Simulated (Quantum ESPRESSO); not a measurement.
# MnAlGe: crystal structure

MnAlGe (space group P4/nmm, No. 129); a = 4.076 Å and c = 6.145 Å. This is the relaxed structure, by PBEsol+U in Quantum ESPRESSO.

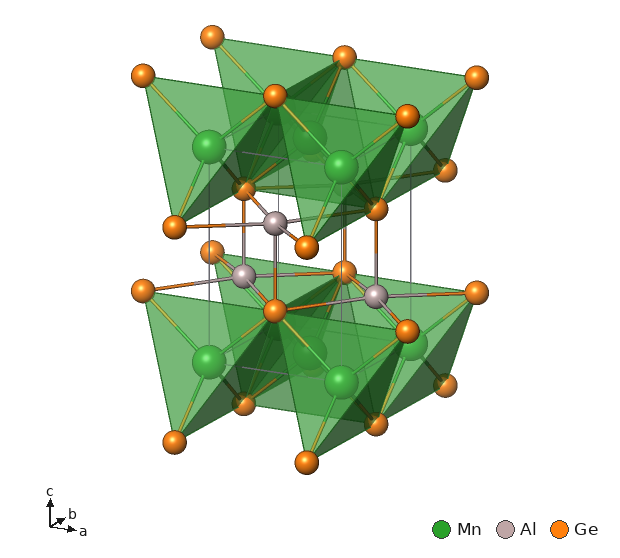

The Mn atoms sit inside the shaded polyhedra. Thin lines mark the conventional cell. Atoms beyond the cell are drawn where they complete the neighbours of those inside.

Each Mn has four Ge neighbours, 2.68 Å away, at the corners of a distorted tetrahedron. Each Al has five Ge neighbours, one at 2.50 Å and four at 2.89 Å, at the corners of a distorted square pyramid. The MnGe₄ tetrahedra share edges and corners with one another. The AlGe₅ square pyramids share edges and corners with one another. Each Ge is bound to five Al and four Mn. The bonds link all atoms into one three-dimensional net.

With 2 formula units in a cell of 102.1 Å³ the density is 5.03 g/cm³.

Cost of the run (Quantum ESPRESSO's pw.x, cell relaxation, PBEsol+U, spin-polarised, MnAlGe, 6 atoms, k-mesh 6×6×4, cutoff 612.3 eV): 8.8 min of wall time on 8 MPI ranks of Arm Neoverse V1, shared host.

[This study's Quantum ESPRESSO runs used version 7.5.]
